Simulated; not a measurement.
# H (Cmcm, 4 atoms in the cell): from the cell to its phonons

Aim: the phonons of H (Cmcm, 4 atoms in the cell) at a cell relaxed beforehand at this level. After the zone centre comes a 4×4×1 q mesh on a 8×8×4 k mesh.

Method: DFT r2SCAN, scalar-relativistic, plane waves, PAW.

### 1. Starting point

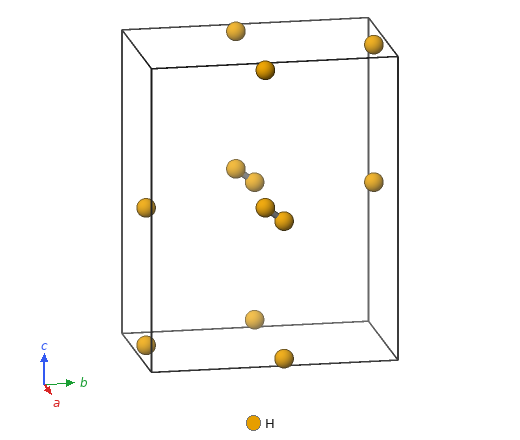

The starting structure, seen slightly off an axis (hydrogen orange). This picture shows the conventional cell, with its axes. Bonds to atoms that aren't drawn are left out. Some periodic images of atoms are drawn too.

As a file:

```cif
data_structure
_symmetry_space_group_name_H-M 'P 1'
_symmetry_Int_Tables_number 1
_cell_length_a 4.5225
_cell_length_b 4.5225
_cell_length_c 9.6387
_cell_angle_alpha 90.000
_cell_angle_beta 90.000
_cell_angle_gamma 116.813
_cell_volume 175.94
loop_
_atom_site_label
_atom_site_type_symbol
_atom_site_fract_x
_atom_site_fract_y
_atom_site_fract_z
_atom_site_occupancy
H1 H 0.53800 0.46200 0.97643 1
H2 H 0.46200 0.53800 0.02357 1
H3 H 0.46200 0.53800 0.47643 1
H4 H 0.53800 0.46200 0.52357 1
```

### 2. Linear response at the zone centre

The cell comes from relaxations at this level that are not shown. The zone centre comes first: it holds the modes that light can see, as far as symmetry allows. The response to a homogeneous field gives the Born charges and the dielectric tensor.

input.yaml reads:

```yaml
crystal:
  lattice:
    - [2.3692825942, -3.8521786193, 0.0]
    - [2.3692825942, 3.8521786193, 0.0]
    - [0.0, 0.0, 9.6386993061]
  atoms:
    - { symbol: H, position: [0.5380033852, 0.4619966148, 0.976425055] }
    - { symbol: H, position: [0.4619966148, 0.5380033852, 0.023574945] }
    - { symbol: H, position: [0.4619966148, 0.5380033852, 0.476425055] }
    - { symbol: H, position: [0.5380033852, 0.4619966148, 0.523574945] }
kpoints:
  mp_grid: { grid: [8, 8, 4] }
hamiltonian:
  xc: r2scan
scf:
  occupations: { method: fixed }
output:
  eigenvalues: true
phonons:
  method: dfpt
  dielectric: true
  rigid_motions: translations
```

Started as:

```sh
$ dft run input.yaml --threads 4 --pin off --max-ram 7168MiB --backend cpu --events-out ev --progress --plain --runs-dir out
```

Log:

```text
Engine: dft, aarch64-unknown-linux-gnu
Pseudopotentials: kind: paw
Pseudopotential: H, paw, valence charge 1, recommended cutoff 500 eV (meta_gga), H.paw
Functional definition: r2SCAN
  parameter k0 = 0.174
  parameter k1 = 0.065
  parameter a1 = 4.9479
  exchange = r2scan_x(k0 = k0, k1 = k1, a1 = a1)
  correlation = r2scan_c
Crystal: 4 atoms, lattice volume = 175.943 Å³
Basis set: ecut = 500 eV, 4501 PW (Γ), exchange–correlation on 180×180×360 points (125 copies of the dense FFT grid, shifted against one another)
Bands: 6, of which v1, the nominal top of the filled ones, is band 2 counted from 1 (1 counted from 0)
Symmetry: 8 space group operations
k-points: 132 of 256 (irreducible under 1 space group operation, time reversal used)
Non-local potential: H, projectors of the file, l = 0: 2, l = 1: 1
PAW form: soft (Blöchl's): semilocal exchange-correlation on the pseudo side does not see the compensation charge
PAW one-centre angular grid: H, 302 points (default); XC on 160 Gauss nodes
Initial density: superposition of atomic densities (neutral atoms: chi_scale 0, normalization atom), corrected by the library's trained network
Initial wavefunctions: pseudopotential atomic-orbital guess
Functional: x = r2scan, c = r2scan; τ floored in thin density (d = 2e-4 eV/Å³)
SCF iter   1: F=—  HF=-63.846017 eV  |F-HF|=—  |Δ(HF+E_count)|=         —  Δρ=8.84e-4  dr2=1.40e-3  dr2_τ=2.59e-2  ethr=1.77e-3  ⟨swp⟩=4.7  Hψ=5831  notcnv=0  defer=244
preconditioner: auto → none  [insulator: Δε(μ)=10.519 eV  Ē_g=12.019 eV  n_scr=4 (ndim 8)  ℏωp=5.6 eV  f_vac=0.565  ε∞_Penn≈1.2]
SCF iter   2: F=—  HF=-63.778393 eV  |F-HF|=—  |Δ(HF+E_count)|=   6.76e-2  Δρ=2.85e-4  dr2=4.86e-5  dr2_τ=1.90e-5  ethr=3.50e-5  ⟨swp⟩=4.0  Hψ=3178  notcnv=0  defer=264
SCF iter   3: F=—  HF=-63.778567 eV  |F-HF|=—  |Δ(HF+E_count)|=   1.74e-4  Δρ=1.35e-4  dr2=1.14e-5  dr2_τ=4.23e-6  ethr=1.22e-6  ⟨swp⟩=3.0  Hψ=1637  notcnv=0  defer=264
SCF iter   4: F=—  HF=-63.778661 eV  |F-HF|=—  |Δ(HF+E_count)|=   9.41e-5  Δρ=7.12e-6  dr2=1.31e-7  dr2_τ=1.82e-9  ethr=2.85e-7  ⟨swp⟩=3.0  Hψ=1609  notcnv=0  defer=264
SCF iter   5: F=—  HF=-63.778663 eV  |F-HF|=—  |Δ(HF+E_count)|=   1.63e-6  Δρ=1.51e-6  dr2=6.84e-9  dr2_τ=7.24e-11  ethr=3.28e-9  ⟨swp⟩=2.0  Hψ=1320  notcnv=0  defer=264
SCF iter   6: F=-63.778663 eV  HF=-63.778663 eV  |F-HF|=1.77e-9  |Δ(HF+E_count)|=   3.18e-8  Δρ=1.32e-7  dr2=3.29e-11  dr2_τ=2.01e-12  ethr=2.50e-12  ⟨swp⟩=9.0  Hψ=7188  notcnv=0
SCF 1 converged in 6 iterations: F = -63.778663 eV  dr2 = 3.29e-11
  greatest PAW one-centre occupation: 0.375 electrons in one spin orbital (limit 2), on the H atom at site 3 (counted from 0), in its partial waves of l = 0
NSCF: frozen V_eff on 2 k-points
DFPT response loops at Γ: preconditioner auto → none (the input reference at scf.mixing.eps_inf says where Resta's filter doesn't serve); β = 0.50; Broyden in place of MSR1
SCF converged after 6 iterations
Free energy (F): -63.778663 eV
Harris-Foulkes:  -63.778663 eV  (|F-HF|=1.77e-9)
Internal energy: -63.778663 eV  (E = F + TS)
E sigma→0 (E₀):  -63.778663 eV
Fermi energy:    -10.361257 eV
--- Per-component energies (eV) ---
  E_band       = -41.655896
  E_kinetic    = 54.163948
  E_local      = -126.145767  (includes V_loc(G=0)·N_el)
  E_nonlocal   = 6.874050
  E_hartree    = 36.863999
  E_xc         = -35.559148
  E_vxc        = -50.302796  (∫ρ·V_xc dr)
  E_paw        = -2.353554  (= ΣΔE_a)
  E_vpaw       = -3.070775  (= ΣTr[D̂ρ^β])
  E_aug_tail   = -0.001803  (compensation charges beyond the density's cutoff)
  E_vtau       = 3.099300  (kinetic-family band-sum trace: ∫τ·v_τ [+ j·A + Jᵃ·Aᵃ] dr)
  E_ewald      = 2.379612
  E_smearing   = -0.000000  (= −TS)
  E_closure    = 0.000000  (closes the sum)
  Σ components = -63.778663   (vs F -63.778663, Δ=0.00e0)
--- Band table (eV; the first three rows and the last of 132) ---
  k-point 0: bands = ["-10.5005", "-10.4645", "0.8514", "1.3673", "3.3300", "3.5614"]
  k-point 1: bands = ["-10.4952", "-10.4698", "0.9252", "1.2916", "3.3335", "3.4926"]
  k-point 2: bands = ["-10.4825", "-10.4825", "1.1073", "1.1073", "3.3831", "3.3831"]
  k-point 131: bands = ["-10.3753", "-10.3753", "1.2280", "1.2280", "3.4756", "3.4756"]
--- Phonons (Γ-DFPT): 3 representative perturbations + reference, on 132 of 256 k-points (Σ response iterations 15) ---
  k mesh reduced under 1 symmetry operation, with k and −k counted as one. Each operation leaves every solved perturbation unchanged. A smaller set is not considered because the functional reads the kinetic-energy density
  ASR residual: 1.336e-4 → 0.000e0 eV/Å²; symmetrization residual: 7.609e-7 eV/Å²
  ASR residual per site (eV/Å²): 1.34e-4 1.34e-4 1.34e-4 1.34e-4
  Γ frequencies (cm⁻¹): -15.11 -12.93 0.00 0.00 0.00 29.65 32.95 46.36 70.98 84.42 4440.16 4440.28
  ε∞ (high-frequency dielectric tensor):
        1.106988    -0.000000    -0.000000
       -0.000000     1.134168     0.000000
       -0.000000     0.000000     1.121217
  softest optical mode at Γ: -15.11 cm⁻¹; the repairs (sum rule, projections) moved no ω² at Γ by more than (6.21 cm⁻¹)²
  Born effective charges Z* (e; rows j = field, columns β = displacement):
    site 0:
         0.00000    0.00000    0.00000
         0.00000    0.00000   -0.00023
        -0.00000   -0.00022    0.00000
    site 1:
         0.00000    0.00000    0.00000
         0.00000    0.00000   -0.00023
        -0.00000   -0.00022    0.00000
    site 2:
         0.00000   -0.00000   -0.00000
        -0.00000    0.00000    0.00023
         0.00000    0.00022    0.00000
    site 3:
         0.00000   -0.00000   -0.00000
        -0.00000    0.00000    0.00023
         0.00000    0.00022    0.00000
  Z* charge neutrality: 1.867e-4 e pre-enforcement
  k-mesh period / interband length: 36.2 Å / 0.54 Å = 67.32 at k = (-0.5000, -0.5000, 0.0000), direct gap 11.285 eV — 14 or more, which is no proof of convergence
  optical modes at Γ without the LO–TO term, one row a degenerate level:
      ω (cm⁻¹)  modes    IR ((D/Å)²/amu)
        -15.11      1             0.0000
        -12.93      1             0.0000
         29.65      1             0.0000
         32.95      1             0.0000
         46.36      1             0.0000
         70.98      1             0.0000
         84.42      1             0.0000
       4440.16      1             0.0000
       4440.28      1             0.0000
  optical modes at Γ + LO–TO along q̂ = [1.0000, 0.0000, 0.0000]:
      ω (cm⁻¹)  modes    IR ((D/Å)²/amu)
        -15.11      1             0.0000
        -12.93      1             0.0000
         29.65      1             0.0000
         32.95      1             0.0000
         46.36      1             0.0000
         70.98      1             0.0000
         84.42      1             0.0000
       4440.16      1             0.0000
       4440.28      1             0.0000
  optical modes at Γ + LO–TO along q̂ = [0.0000, 1.0000, 0.0000]:
      ω (cm⁻¹)  modes    IR ((D/Å)²/amu)
        -15.11      1             0.0000
        -12.93      1             0.0000
         29.65      1             0.0000
         32.95      1             0.0000
         46.36      1             0.0000
         70.98      1             0.0000
         84.42      1             0.0000
       4440.16      1             0.0000
       4440.28      1             0.0000
  optical modes at Γ + LO–TO along q̂ = [0.0000, 0.0000, 1.0000]:
      ω (cm⁻¹)  modes    IR ((D/Å)²/amu)
        -15.11      1             0.0000
        -12.93      1             0.0000
         29.65      1             0.0000
         32.95      1             0.0000
         46.36      1             0.0000
         70.98      1             0.0000
         84.42      1             0.0000
       4440.16      1             0.0000
       4440.28      1             0.0000
```

Wall time 35 s (4 threads of Arm Neoverse V2, shared host); peak memory 1.9 GiB.

This step gave:

```
gap on the k-mesh                                       : 11.21 eV
volume per atom                                         : 43.99 Å³
sum-rule residual before enforcement                    : 1.34e-4 eV/Å²
miss of the charge sum rule                             : 1.87e-4 e
point group                                             : mmm
highest optical mode at the zone centre (no LO-TO term) : 4440 cm⁻¹
lowest optical zone-centre mode                         : -15.11 cm⁻¹
mean high-frequency dielectric constant                 : 1.121
largest Born charge (third of the trace)                : 0 e
top of the zone-centre spectrum with the field          : 4440 cm⁻¹
```

Patterns of degenerate modes are one choice out of their space. Modes at Γ (negative means imaginary):

```tsv
mode	frequency (cm⁻¹)	symmetry
1	-15.1	B1u
2	-12.9	Au
3	0.0	acoustic
4	0.0	acoustic
5	0.0	acoustic
6	29.6	B2u
7	33.0	B2g
8	46.4	B1g
9	71.0	B3g
10	84.4	Ag
11	4440.2	B3g
12	4440.3	Ag
```

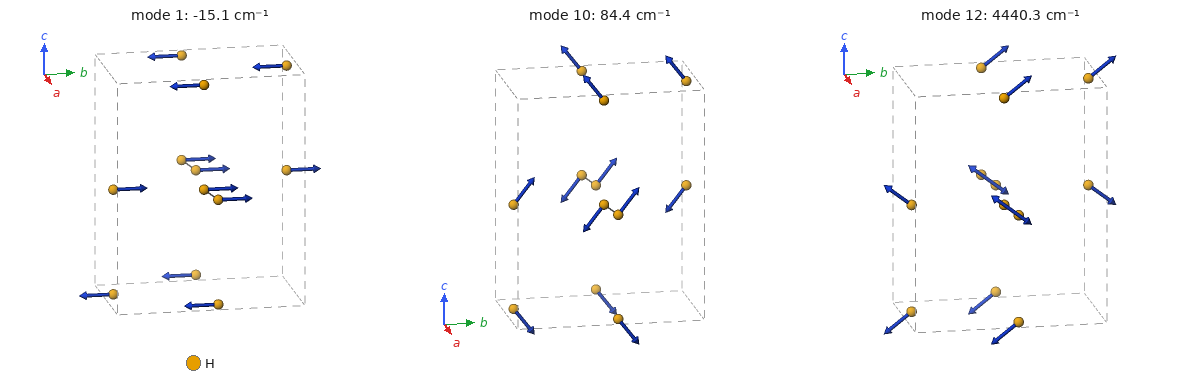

Displacement patterns of modes 1, 10 and 12 at Γ; arrows are exaggerated. Bonds to atoms that aren't drawn are left out. Some periodic images of atoms are drawn too.

Optical modes at the zone centre, without and with the macroscopic field of the longitudinal modes; each column is sorted by frequency, so a row need not hold one and the same mode. Modes with and without the field, by row:

```tsv
rank among optical modes	no field (cm⁻¹)	q along (1, 0, 0) (cm⁻¹)
1	-15.1	-15.1
2	-12.9	-12.9
3	29.6	29.6
4	33	33
5	46.4	46.4
6	71	71
7	84.4	84.4
8	4440	4440
9	4440	4440
```

Born charge (rows field, columns displacement) (e), principal values of the symmetric part by kind of site:

```tsv
atom	atoms with these values	low	middle	high	mean
H1	4	-0.0002	0.0000	0.0002	0.0000
```

In full for H1:

```
 0.0000  0.0000  0.0000
 0.0000  0.0000 -0.0002
 0.0000 -0.0002  0.0000
```

High-frequency dielectric tensor:

```
1.11 0.00 0.00
0.00 1.13 0.00
0.00 0.00 1.12
```

Before it was imposed, the acoustic sum rule was missed by 1.3e-4 eV/Å² and the charge sum rule by 1.9e-4 e. Small misses are needed for a sound result but don't prove that mesh and cutoff are converged. The lowest optical mode is imaginary, 15.1i cm⁻¹, so the energy falls along it.

### 3. Phonons on a q mesh

The mesh has a single point along some directions, so zone-edge points there are not solved. Linear response on a 4×4×1 q mesh gives force constants as far as a supercell of that size would, and the tensors from the zone-centre run are typed in so that the long-range dipole term is interpolated apart.

input.yaml, the sections that differ from step 2:

```yaml
phonons:
  method: dfpt
  qmesh: [4, 4, 1]
  temperatures: { t_max: 1000, t_step: 50 }
  qpath:
    path:
      - [[0.0, 0.0, 0.0], [-0.5, 0.5, 0.0], [-0.34457164, 0.65542836, 0.0]]
      - [[0.34457164, 0.34457164, 0.0], [0.0, 0.0, 0.0], [0.0, 0.0, 0.5], [0.34457164, 0.34457164, 0.5]]
      - [[-0.34457164, 0.65542836, 0.5], [-0.5, 0.5, 0.5], [-0.5, 0.5, 0.0]]
      - [[0.0, 0.0, 0.0], [0.0, 0.5, 0.0], [0.0, 0.5, 0.5], [0.0, 0.0, 0.5], [-0.5, 0.5, 0.5]]
    npoints: 10
  non_analytic_term:
    high_frequency_dielectric_tensor: [[1.107, 0.0, 0.0], [0.0, 1.1342, 0.0], [0.0, 0.0, 1.1212]]
    born_effective_charges:
      - { species: H, tensor: [[0.0, 0.0, 0.0], [0.0, 0.0, -0.0002], [0.0, -0.0002, 0.0]] }
      - { species: H, tensor: [[0.0, 0.0, 0.0], [0.0, 0.0, -0.0002], [0.0, -0.0002, 0.0]] }
      - { species: H, tensor: [[0.0, 0.0, 0.0], [0.0, 0.0, 0.0002], [0.0, 0.0002, 0.0]] }
      - { species: H, tensor: [[0.0, 0.0, 0.0], [0.0, 0.0, 0.0002], [0.0, 0.0002, 0.0]] }
    source: "zone-centre run at this cell"
# crystal, kpoints, hamiltonian, scf, output: as in step 2
```

Log:

```text
Warning: phonons: the dynamical matrix that this run interpolates holds no multipole term above the dipole-dipole one, and a site of this crystal is no centre of inversion, so its interpolated transverse optical and acoustic branches and sound speeds can stay off near Gamma, and the density of states and the thermodynamics with them. What a run solves at a wave vector of phonons.qpoints, Gamma apart, where the deck admits one, is free of this, and under fd what a larger phonons.supercell samples
[...]
Crystal: 4 atoms, lattice volume = 175.943 Å³
Basis set: ecut = 500 eV, 4501 PW (Γ), exchange–correlation on 180×180×360 points (125 copies of the dense FFT grid, shifted against one another)
Bands: 6, of which v1, the nominal top of the filled ones, is band 2 counted from 1 (1 counted from 0)
Symmetry: 8 space group operations
k-points: 132 of 256 (irreducible under 1 space group operation, time reversal used)
[...]
SCF iter   1: F=—  HF=-63.846017 eV  |F-HF|=—  |Δ(HF+E_count)|=         —  Δρ=8.84e-4  dr2=1.40e-3  dr2_τ=2.59e-2  ethr=1.77e-3  ⟨swp⟩=4.7  Hψ=5831  notcnv=0  defer=244
[...]
SCF iter   7: F=-63.778663 eV  HF=-63.778663 eV  |F-HF|=9.81e-12  |Δ(HF+E_count)|=   2.10e-9  Δρ=2.45e-8  dr2=1.52e-12  dr2_τ=5.06e-14  ethr=1.00e-12  ⟨swp⟩=11.0  Hψ=7079  notcnv=0
SCF 1 converged in 7 iterations: F = -63.778663 eV  dr2 = 1.52e-12
[...]
NSCF: frozen V_eff on 63 k-points
[...]
SCF converged after 7 iterations
Free energy (F): -63.778663 eV
[...]
Internal energy: -63.778663 eV  (E = F + TS)
E sigma→0 (E₀):  -63.778663 eV
Fermi energy:    -10.361248 eV
[...]
--- Band table (eV; the first three rows and the last of 132) ---
[...]
ASR residual: 8.379e-5 → 0.000e0 eV/Å²; symmetrization residual: 7.548e-7 eV/Å²
  ASR residual per site (eV/Å²): 8.38e-5 8.38e-5 8.38e-5 8.38e-5
[...]
--- Phonons (arbitrary-q DFPT): 7 irreducible q on the 4×4×1 mesh ---
  q = [0.0000, 0.0000, 0.0000] (star 1, of the zone-centre solve; hermiticity 6.62e-8, symmetrization 3.25e-10): -15.12 -12.94 -0.00 -0.00 0.01 29.65 32.89 46.32 70.95 84.39 4440.16 4440.29
  q = [0.0000, 0.2500, 0.0000] (star 4, 3 solved perturbations on 256 of 256 k-point pairs: no pair is spared here; hermiticity 3.08e-8, symmetrization 6.23e-16): -29.58 -7.73 -2.38 12.61 18.21 20.04 29.32 51.98 64.24 83.19 4440.24 4440.50
[...]
sum rule: each row above includes the acoustic sum rule's correction from the zone centre's row sums; it moved no ω² by more than (4.76 cm⁻¹)²
  mesh force constants: q→R imaginary residual 0.00e0; ASR residual 8.379e-5 → 0.000e0 eV/Å²; symmetrization residual 1.421e-14 eV/Å²
  interpolated dispersion: 115 rows × 12 modes
  density of states and harmonic sums: on the 16×16×7 q-mesh, interpolated from the force constants of a 4×4×1 supercell (with the dipole–dipole term of supplied tensors)
  largest difference from the sums on the solved wave vectors: F 2.67e-2 eV, S 3.04e-5 and C_V 2.78e-6 eV/K
  zero-point energy: 0.566805 eV/cell   skipped modes (ω ≤ 0): 801, of them read as no rigid motion or as one in doubt: 798 (2.704e0 modes/cell left out, lowest -61.35 cm⁻¹)   left out of the sums: 2.25e-1 of the cell's modes: C_V's classical limit lies that fraction below 3 k_B per atom; for a crystal, a wire or a layer, F and S can be off by more, and a phonons.interpolated_qmesh denser along its periods is the remedy for the sampling
```

Wall time 2.4 min (4 threads); peak memory 2 GiB.

This step gave:

| Quantity | Value |
| --- | --- |
| sum-rule residual before enforcement | 8.38e-5 eV/Å² |
| lowest optical zone-centre mode | -15.12 cm⁻¹ |
| lowest mode on the q mesh (acoustic modes at Γ apart) | -61.35 cm⁻¹ |
| highest frequency at a solved wavevector (no LO-TO term at Γ) | 4441 cm⁻¹ |

Frequencies (cm⁻¹) solved at each irreducible wavevector; negative means imaginary. Frequencies by wavevector, by row:

```tsv
q in reciprocal lattice units	star	mode 1	mode 2	mode 3	mode 4	mode 10	mode 11	mode 12
0 0 0	1	-15.1	-12.9	0	0	84.4	4440	4440
0 0.25 0	4	-29.6	-7.7	-2.4	12.6	83.2	4440	4440
0 -0.5 0	2	-60.3	-11.8	10.5	18	92.3	4440	4441
0.25 0.25 0	2	-18.7	-14.5	15.3	20.5	67.9	4440	4441
0.25 -0.5 0	4	-57.7	-18.7	12.1	18.6	72.7	4441	4441
0.25 -0.25 0	2	-38	-21.6	-21.6	14.8	77.7	4440	4441
-0.5 -0.5 0	1	-61.4	-51.7	-50.1	-6	69.8	4441	4441
```

Symmetry leaves 7 wavevectors to solve. The lowest mode among them, the acoustic zeros apart, lies at q = (-0.5, -0.5, 0) and is imaginary, 61.4i cm⁻¹, so the energy falls along it.

### 4. Isotope substitution

An isotope changes the mass and not the force constants, so no new electronic calculation is needed; the shifts show which modes move this element.

The same force constants with the mass of H changed from 1.008 to 2.014 u (phonopy, no LO-TO term). Both lists are sorted by frequency. Modes under 3 cm⁻¹ are left out. Isotope shifts, by row, the first 40 of 44 rows:

```tsv
q	rank	natural mass (cm⁻¹)	changed mass (cm⁻¹)
0 0 0	1	-15.12	-10.69
0 0 0	2	-12.94	-9.15
0 0 0	6	29.65	20.98
0 0 0	7	32.89	23.27
0 0 0	8	46.32	32.77
0 0 0	9	70.95	50.19
0 0 0	10	84.39	59.7
0 0 0	11	4440	3141
0 0 0	12	4440	3141
0 0.25 0	1	-29.58	-20.93
0 0.25 0	2	-7.73	-5.47
0 0.25 0	4	12.61	8.92
0 0.25 0	5	18.21	12.89
0 0.25 0	6	20.04	14.18
0 0.25 0	7	29.32	20.74
0 0.25 0	8	51.98	36.77
0 0.25 0	9	64.24	45.45
0 0.25 0	10	83.19	58.85
0 0.25 0	11	4440	3141
0 0.25 0	12	4440	3141
0 -0.5 0	1	-60.31	-42.66
0 -0.5 0	2	-11.83	-8.37
0 -0.5 0	3	10.52	7.45
0 -0.5 0	4	18	12.73
0 -0.5 0	5	26.31	18.61
0 -0.5 0	6	26.86	19
0 -0.5 0	7	30.95	21.89
0 -0.5 0	8	31.73	22.45
0 -0.5 0	9	73.1	51.71
0 -0.5 0	10	92.35	65.34
0 -0.5 0	11	4440	3141
0 -0.5 0	12	4441	3142
0.25 0.25 0	1	-18.68	-13.21
0.25 0.25 0	2	-14.54	-10.29
0.25 0.25 0	3	15.32	10.84
0.25 0.25 0	4	20.47	14.48
0.25 0.25 0	5	25.03	17.71
0.25 0.25 0	6	28.41	20.1
0.25 0.25 0	7	28.86	20.41
0.25 0.25 0	8	42.42	30.01
```

With one element every mode shifts by -29.26 %.

### 5. Outcome

| Item | Value |
| --- | --- |
| space group (within 0.01 Å) | Cmcm |
| volume per atom | 44.0 Å³ |
| gap on the k-mesh | 11.2 eV |
| highest optical mode at the zone centre (no LO-TO term) | 4440 cm⁻¹ |
| top of the zone-centre spectrum with the field | 4440 cm⁻¹ |
| lowest optical zone-centre mode | -15.1 cm⁻¹ |
| mean high-frequency dielectric constant | 1.12 |
| largest Born charge (third of the trace) | 0 e |
| lowest mode on the q mesh (acoustic modes at Γ apart) | -61.4 cm⁻¹ |
| imaginary modes on the 4×4×1 q mesh | yes |

In words: Modes are clearly imaginary (beyond 10i cm⁻¹) at 7 of the 7 irreducible wavevectors, most at q = (-0.5, -0.5, 0) (61.4i cm⁻¹), so this structure is not a minimum of the energy. The optical modes at Γ span -15 to 4440 cm⁻¹ (negative means imaginary). The macroscopic field leaves the top of the zone-centre spectrum where it is. The q mesh is too sparse to interpolate, so only the solved wavevectors are given. Molecules or layers are held here by dispersion, which a functional without a dispersion term lacks, so the volume and the soft modes are poorly fixed (LDA binds such crystals far too tightly, GGAs too loosely). The program warns that the interpolation holds no quadrupole term, so branches close to Γ can be off in this crystal. These are harmonic frequencies at zero temperature: anharmonic shifts, linewidths and thermal expansion are left out.

[Logs are printed without paths, hosts, clocks, repeated set-up lines and the standing remarks that a program may print on its own settings, such as how far it seeks lower states.]

[Hosts, paths, dates, database ids (printed as entryN), source tags and the programs' standing remarks are cut or masked in the printed files.]
